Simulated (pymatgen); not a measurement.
# Site occupancy in a powder pattern: Ag for Cu in Cu₂S

Cu₂S (space group C2/c, No. 15), a = 4.002 Å, b = 6.773 Å, c = 7.174 Å and β = 92.3° (computed by DFT). Kinematic patterns for X-rays of 0.2227 Å, with 5 %, 10 % and 30 % of the Cu atoms replaced at random by Ag. Each pattern is scaled to its strongest line.

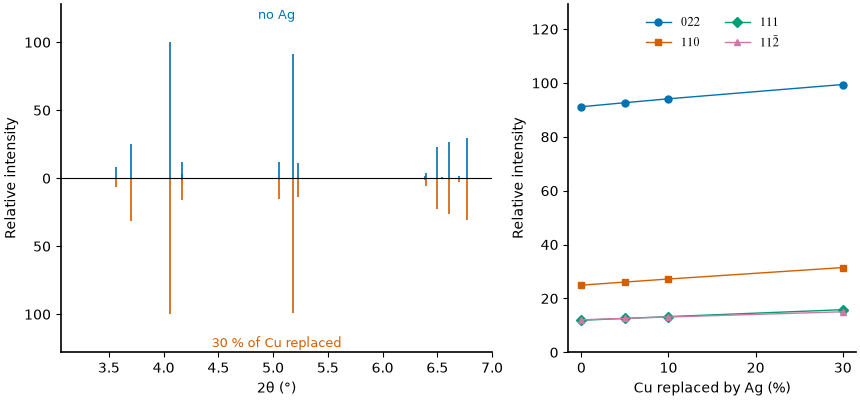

(022) at 5.19° changes most, from 91 % of the strongest line to 99 %. Ag has 47 electrons, Cu 29, so the site scatters X-rays more strongly, and lines in which it adds to or cancels the other atoms grow or fade. The cell was kept fixed, so the lines stay where they are; in a real solid solution the lattice constants would change too and shift them. The run says nothing on whether this crystal structure is the stable one.

Wall times of the underlying runs (pymatgen, X-ray powder pattern, Cu2S): 4 runs, 1.3 s each, on 1 thread of Arm Neoverse V2, shared host.
